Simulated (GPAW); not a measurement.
# Dielectric function and optical constants of TiO2 (Rutile)

Wanted: where TiO2 (Rutile) starts to absorb, how strongly, and its refractive index.

Program: GPAW 26.7.0. Level of theory: DFT, LDA, plane-wave PAW (GPAW data sets), scalar-relativistic, RPA, optical limit. Results are calculated unless marked as measured.

**1. Set-up**

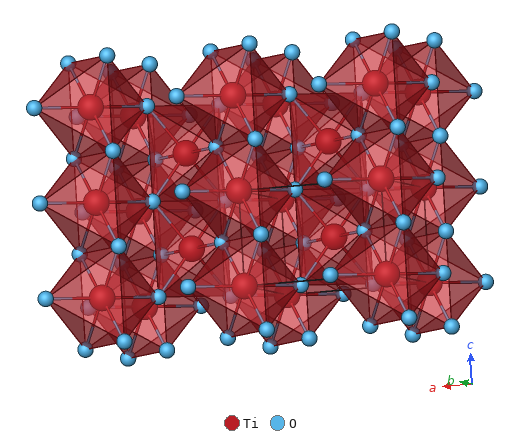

The cell as given, from a free direction (titanium red, oxygen blue). 2×1×2 cells are drawn. Some periodic images of atoms are drawn too.

As a file:

```xyz
6
Lattice="4.5922 0.0000 0.0000 0.0000 4.5922 0.0000 0.0000 0.0000 2.9574" Properties=species:S:1:pos:R:3 pbc="T T T"
Ti    2.2961    2.2961    1.4787
Ti    0.0000    0.0000    0.0000
O     3.6965    0.8957    1.4787
O     3.1918    3.1918    0.0000
O     0.8957    3.6965    1.4787
O     1.4004    1.4004    0.0000
```

**2. Bands for the response**

At the fixed density, many empty bands are solved on the mesh of the response, since the spectrum sums over them.

This step: DFT, LDA, plane-wave PAW (GPAW data sets), scalar-relativistic, bands at fixed density (GPAW 26.7.0).

Input file nscf.py:

```python
from ase.dft.bandgap import bandgap
from gpaw import GPAW, FermiDirac

calc = GPAW('gs.gpw').fixed_density(kpts={'size': (7, 7, 10), 'gamma': True}, nbands=76, convergence={'bands': 70},
                                    occupations=FermiDirac(0.001), txt='nscf.txt')
print('gap (eV)', bandgap(calc, output=None)[0])
print('direct gap (eV)', bandgap(calc, direct=True, output=None)[0])
print('top band over the Fermi level (eV)', min(calc.get_eigenvalues(kpt=k)[69] for k in range(len(calc.get_ibz_k_points()))) - calc.get_fermi_level())
calc.write('full.gpw', mode='all')
```

Command:

```console
OMP_NUM_THREADS=1 python nscf.py
```

Numbers of over 12 decimals in the logs are rounded to 6 here.

Log:

```text
Diagonalizing LCAO Hamiltonian
Converting LCAO to pw mode
convergence criteria:
- Maximum integral of absolute [eigenst]ate change: 4e-08 eV^2 / valence electron
maximum number of iterations: 150

SCF iterations
|iter     |      energy | eigst |  dens |
|iter:   1||             | +3.30 |       |
|iter:   2||             | +2.02 |       |
|iter:   3||             | +1.03 |       |
|iter:   4||             | +0.25 |       |
|iter:   5||             | -0.31 |       |
|iter:   6||             | -0.82 |       |
|iter:   7||             | -1.32 |       |
|iter:   8||             | -1.79 |       |
|iter:   9||             | -2.34 |       |
|iter:  10||             | -2.85 |       |
|iter:  11||             | -3.42 |       |
|iter:  12||             | -3.93 |       |
|iter:  13||             | -4.43 |       |
|iter:  14||             | -4.91 |       |
|iter:  15||             | -5.39 |       |
|iter:  16||             | -5.84 |       |
|iter:  17||             | -6.31 |       |
|iter:  18||             | -6.76 |       |
|iter:  19||             | -7.16 |       |
|iter:  20||             | -7.56c|       |
SCF steps: 20
  __  _  _
 | _ |_)|_||  |
 |__||  | ||/\| - 26.7.0

Versions:
  Python: 3.12.14
  ASE:    3.29.0
  Numpy:  2.5.5
  Scipy:  1.18.1
  Libxc:  7.0.0

Input parameters:
  mode=PW(ecut=500.0),
  convergence={'bands': 70},
  gpts=array([24, 24, 16]),
  kpts=MonkhorstPack(size=(7, 7, 10), gamma=True),
  maxiter=150,
  nbands=76,
  occupations=Occupations(name='fermi-dirac', width=0.001, fixmagmom=False),
  parallel={},
  xc=XC(name='LDA')

--- standard output ---
gap (eV) 1.800687
direct gap (eV) 1.800687
top band over the Fermi level (eV) 37.333922
```

Elapsed: 6.2 min, on 1 thread of Arm Neoverse V1, shared host; peak memory 0.39 GiB.

This step gave:

- gap on the k-mesh: 1.801 eV
- direct gap on the mesh: 1.801 eV

**3. Dielectric function, RPA**

Local fields let the induced charge screen the field inside the cell, which as a rule lowers ε, most along directions where the density is uneven.

This step: DFT, LDA, plane-wave PAW (GPAW data sets), scalar-relativistic, RPA, optical limit (GPAW 26.7.0).

Input file df.py:

```python
from gpaw.response.df import DielectricFunction

df = DielectricFunction('full.gpw', frequencies={'type': 'nonlinear', 'domega0': 0.03, 'omega2': 8},
                        ecut=50,
                        eta=0.15,
                        nbands=70,
                        txt='df.txt')
for direction in ['x', 'z']:
    df.get_dielectric_function(xc='RPA', direction=direction, filename=f'df_{direction}.csv')
```

Command:

```console
OMP_NUM_THREADS=1 python df.py
```

Log:

```text
Using integrator: PointIntegrator
NonLinearFrequencyDescriptor(from 0.000 to 97.120 eV, 538 points)
Nonperiodic BCs:  [False False False]
Using integrator: PointIntegrator
NonLinearFrequencyDescriptor(from 0.000 to 97.120 eV, 538 points)
Nonperiodic BCs:  [False False False]

Calculating chi0 body with:
    Ground state adapter containing:
    Number of spins: 1
    Number of kpoints: 490
    Number of irreducible kpoints: 96
    Number of completely occupied states: 24
    Number of partially occupied states: 24

    Linear response parametrization:
    q_c: [0.0, 0.0, 0.0]
    Number of frequency points: 538
    Planewave cutoff: 50.0
    Number of bands: 70
    Number of planewaves: 47
    Broadening (eta): 0.15

Integrating chi0 body.

Symmetries of q_c:
    Direct symmetries (Uq -> q): 8
    Indirect symmetries (TUq -> q): 0
In total 8 allowed symmetries.

96 groups of equivalent kpoints. 80.408163% reduction.

Integral kind: spectral function

Calculating chi0 optical extensions with:
    Ground state adapter containing:
    Number of spins: 1
    Number of kpoints: 490
    Number of irreducible kpoints: 96
    Number of completely occupied states: 24
    Number of partially occupied states: 24

    Linear response parametrization:
    Number of frequency points: 538
    Planewave cutoff: 50.0
    Number of bands: 70
    Number of planewaves: 47
    Broadening (eta): 0.15
Integrating chi0 head and wings.

Symmetries of q_c:
    Direct symmetries (Uq -> q): 8
    Indirect symmetries (TUq -> q): 0
In total 8 allowed symmetries.

96 groups of equivalent kpoints. 80.408163% reduction.

Integral kind: spectral function wings
```

It took 44 s on 1 thread; peak memory 0.29 GiB.

Numbers from this step:

- electronic dielectric constant ε∞, mean over x, y and z (by symmetry where fewer were run): 7.267
- main peak of Im epsilon, first axis: 3.765 eV

Some rows of df_x.csv (energy; Re and Im without local fields; Re and Im with them):

```text
0.000000, 7.043387, 0.000000, 6.823856, 0.000000
0.429336, 7.102283, 0.042141, 6.879701, 0.039941
0.878195, 7.302872, 0.095850, 7.069672, 0.090674
1.347938, 7.720747, 0.182586, 7.464309, 0.172038
1.840057, 8.568366, 0.387556, 8.260280, 0.361752
2.356191, 10.477056, 1.329644, 10.047210, 1.219000
2.898142, 10.536618, 7.652918, 10.208256, 7.100476
3.467895, 6.358649, 8.036129, 6.594064, 7.517594
4.067647, 3.711329, 7.031334, 3.994353, 6.948930
4.699832, 1.236304, 6.454635, 1.448581, 6.594432
5.367152, 1.407931, 3.701418, 1.285505, 3.893836
6.072622, 2.930479, 3.220401, 2.575215, 3.219745
6.819608, 3.184300, 4.590581, 2.940128, 4.353647
7.611886, 1.134743, 6.066437, 1.274395, 5.832556
8.453705, -1.338887, 3.798402, -1.006124, 3.947246
9.349861, -0.326911, 1.733309, -0.352432, 1.860379
10.305790, 0.310518, 1.460020, 0.100863, 1.603640
11.327680, 0.962470, 1.165093, 0.656956, 1.303157
12.422601, 1.312030, 1.346885, 0.962102, 1.227007
13.598673, 0.720109, 1.258336, 0.535660, 1.054800
```

The Im ε has structure finer than the step of the table below, so its rows give means over 1 eV, whole bins alone (the curve runs from 0 to 14.0 eV). Peaks (eV: height): E ∥ x 3.8: 7.77, 7.6: 5.83; E ∥ z 3.7: 10.6, 7.5: 11.4.

Values under the direct gap are tails of Lorentzian lines. The Im ε by photon energy; means over each step:

| photon energy (eV) | E ∥ x | E ∥ z |
| --- | --- | --- |
| 1 | 0.115 | 0.147 |
| 2 | 0.660 | 0.930 |
| 3 | 6.03 | 7.65 |
| 4 | 7.39 | 9.31 |
| 5 | 5.31 | 4.89 |
| 6 | 3.43 | 4.76 |
| 7 | 4.70 | 7.30 |
| 8 | 5.07 | 7.98 |
| 9 | 2.50 | 3.99 |
| 10 | 1.73 | 1.85 |
| 11 | 1.37 | 0.911 |
| 12 | 1.32 | 0.722 |
| 13 | 1.49 | 0.769 |

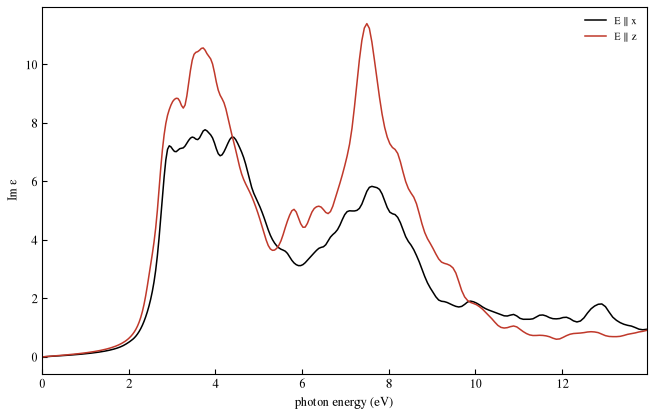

Im ε, plotted against photon energy.

Re ε against photon energy:

| photon energy (eV) | E ∥ x | E ∥ z |
| --- | --- | --- |
| 0 | 6.82 | 8.15 |
| 1 | 7.15 | 8.57 |
| 2 | 8.66 | 10.6 |
| 3 | 8.87 | 10.8 |
| 4 | 4.06 | 3.36 |
| 5 | 1.08 | 1.70 |
| 6 | 2.40 | 3.47 |
| 7 | 2.71 | 5.18 |
| 8 | -0.203 | -1.94 |
| 9 | -0.992 | -2.73 |
| 10 | 0.0532 | -1.84 |
| 11 | 0.384 | -0.804 |
| 12 | 0.745 | 0.215 |
| 13 | 0.399 | 0.472 |

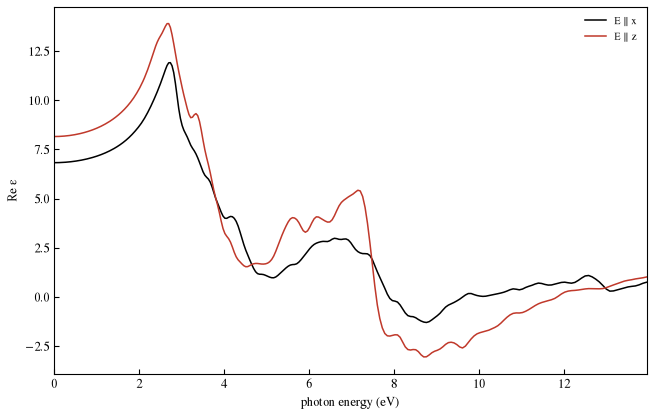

Re ε, plotted against photon energy.

The reflectivity at normal incidence has structure finer than the step of the table below, so its rows give means over 1 eV, whole bins alone (the curve runs from 0 to 14.0 eV). Peaks (eV: height): E ∥ x 2.9: 33.4, 8.8: 36.5, 13.1: 14.2; E ∥ z 3.7: 37.2, 9.7: 53.6.

The reflectivity at normal incidence by photon energy; means over each step:

| photon energy (eV) | E ∥ x (%) | E ∥ z (%) |
| --- | --- | --- |
| 1 | 20.9 | 24.2 |
| 2 | 24.7 | 28.5 |
| 3 | 31.6 | 35.4 |
| 4 | 30.8 | 35.8 |
| 5 | 27.2 | 24.4 |
| 6 | 17.9 | 22.9 |
| 7 | 23.0 | 30.1 |
| 8 | 32.1 | 44.7 |
| 9 | 31.3 | 47.9 |
| 10 | 18.0 | 51.0 |
| 11 | 11.5 | 40.0 |
| 12 | 8.52 | 15.2 |
| 13 | 11.2 | 6.22 |

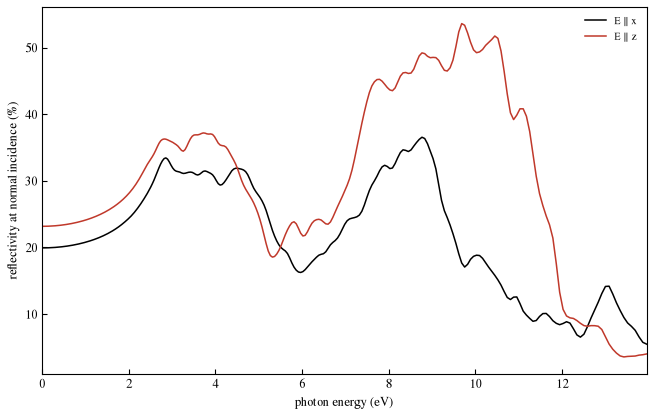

Reflectivity at normal incidence against photon energy.

The refractive index n and extinction k by photon energy:

| photon energy (eV) | n, E ∥ x | k, E ∥ x | n, E ∥ z | k, E ∥ z |
| --- | --- | --- | --- | --- |
| 0 | 2.61 | 0 | 2.86 | 0 |
| 1 | 2.67 | 0.0202 | 2.93 | 0.0236 |
| 2 | 2.94 | 0.0845 | 3.25 | 0.0968 |
| 3 | 3.18 | 1.12 | 3.51 | 1.24 |
| 4 | 2.48 | 1.45 | 2.60 | 1.84 |
| 5 | 1.79 | 1.46 | 1.85 | 1.31 |
| 6 | 1.78 | 0.882 | 2.14 | 1.05 |
| 7 | 2.04 | 1.20 | 2.61 | 1.27 |
| 8 | 1.55 | 1.62 | 1.69 | 2.19 |
| 9 | 0.859 | 1.32 | 0.980 | 1.92 |
| 10 | 0.977 | 0.950 | 0.606 | 1.49 |
| 11 | 0.946 | 0.714 | 0.481 | 1.02 |
| 12 | 1.07 | 0.627 | 0.672 | 0.487 |
| 13 | 1.04 | 0.827 | 0.818 | 0.444 |

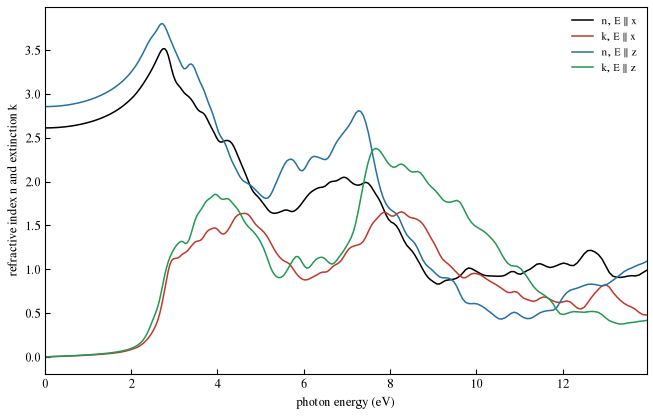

Refractive index n and extinction k, plotted against photon energy.

Values under the direct gap are tails of Lorentzian lines. Table of Im ε, E ∥ x by photon energy; read off at these points:

| photon energy (eV) | without local fields | with local fields |
| --- | --- | --- |
| 0.00 | 0 | 0 |
| 0.50 | 0.0496 | 0.0470 |
| 1.00 | 0.114 | 0.108 |
| 1.50 | 0.225 | 0.212 |
| 2.00 | 0.536 | 0.497 |
| 2.50 | 2.09 | 1.92 |
| 3.00 | 7.68 | 7.13 |
| 3.50 | 7.99 | 7.50 |
| 3.72 | 8.07 | 7.72 |
| 3.76 | 8.07 | 7.76 |
| 4.00 | 7.34 | 7.23 |
| 4.50 | 7.30 | 7.35 |
| 5.00 | 5.00 | 5.23 |
| 5.50 | 3.52 | 3.70 |
| 6.00 | 3.09 | 3.14 |
| 6.50 | 3.97 | 3.77 |
| 7.00 | 5.22 | 4.89 |
| 7.50 | 5.93 | 5.67 |
| 7.61 | 6.07 | 5.83 |
| 8.00 | 5.18 | 5.02 |
| 8.50 | 3.66 | 3.85 |
| 9.00 | 2.06 | 2.26 |
| 9.50 | 1.63 | 1.76 |
| 10.00 | 1.58 | 1.86 |
| 10.50 | 1.35 | 1.49 |
| 11.00 | 1.23 | 1.35 |
| 11.50 | 1.33 | 1.43 |
| 12.00 | 1.41 | 1.34 |
| 12.50 | 1.48 | 1.33 |
| 12.83 | 2.07 | 1.80 |
| 13.00 | 1.93 | 1.72 |
| 13.50 | 1.28 | 1.09 |

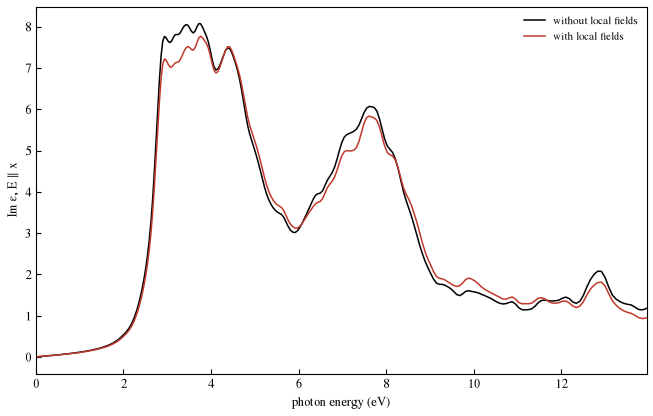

Im ε, E ∥ x, plotted against photon energy.

From ε follow the optical constants at some laser and lamp lines:

| wavelength (nm) | n x | k x | R (%) x | 1/α x | n z | k z | R (%) z | 1/α z |
| --- | --- | --- | --- | --- | --- | --- | --- | --- |
| 1550 | 2.65 | 0.015 | 20.4 | 8.1 µm | 2.90 | 0.018 | 23.7 | 6.9 µm |
| 1064 | 2.70 | 0.025 | 21.1 | 3.4 µm | 2.96 | 0.029 | 24.5 | 2.9 µm |
| 633 | 2.93 | 0.078 | 24.1 | 644 nm | 3.23 | 0.090 | 27.8 | 562 nm |
| 450 | 3.52 | 0.712 | 32.7 | 50 nm | 3.79 | 0.882 | 36.1 | 41 nm |
| 405 | 3.12 | 1.126 | 31.6 | 29 nm | 3.44 | 1.279 | 35.6 | 25 nm |
| 308 | 2.47 | 1.442 | 30.0 | 17 nm | 2.56 | 1.831 | 36.1 | 13 nm |
| 248 | 1.79 | 1.460 | 27.8 | 14 nm | 1.85 | 1.310 | 24.8 | 15 nm |

Below the direct gap, k and the depth come from the tails of the Lorentzian lines, not from transitions.

Rows near the edge hang on the gap, which this functional as a rule makes too small, and phonon-assisted absorption is left out.

At 1064 nm the birefringence n(z) − n(x) is +0.258: the crystal is uniaxial positive at this level.

**4. Results**

```
electronic dielectric constant ε∞, mean over x, y and z (by symmetry where fewer were run) (RPA) : 7.27
main peak of Im epsilon, first axis                                                              : 3.76 eV
```

At this level (LDA, RPA) TiO2 has a mean ε∞ = 7.27 and n = 2.65 at 1550 nm (E ∥ x), and Im ε peaks at 3.8 eV (E ∥ x). On the mesh the gap is 1.80 eV and the least direct gap 1.80 eV. Local fields change the static value along x from 7.04 to 6.82 (-3 %). Distinct maxima of Im ε, read by a parabola through the highest points, lie at 3.76 eV (7.8), 4.40 eV (7.5), 7.62 eV (5.8) and 12.88 eV (1.8) for E ∥ x. The static values by axis are 6.82 (x), 8.15 (z). At 1064 nm the birefringence n(z) − n(x) is +0.258: the crystal is uniaxial positive at this level. Excitons and phonon-assisted transitions are missing; LDA gaps are as a rule too small, which pulls the onset down and ε∞ up. The sum runs over mesh points, so small or evenly spaced maxima can still be ripples of the mesh. In this version of GPAW the matrix elements of the optical limit are incomplete, which can lower ε − 1 by up to a tenth where first-row anions or d states rule, and shift it by more in d metals.

[Machine, clock and banner lines and Python warnings are left out of the logs.]

[Logs are printed without paths, hosts, clocks, repeated set-up lines and the standing remarks that a program may print on its own settings, such as how far it seeks lower states.]

[Hosts, paths, dates, database ids (printed as entryN), source tags and the programs' standing remarks are cut or masked in the printed files.]
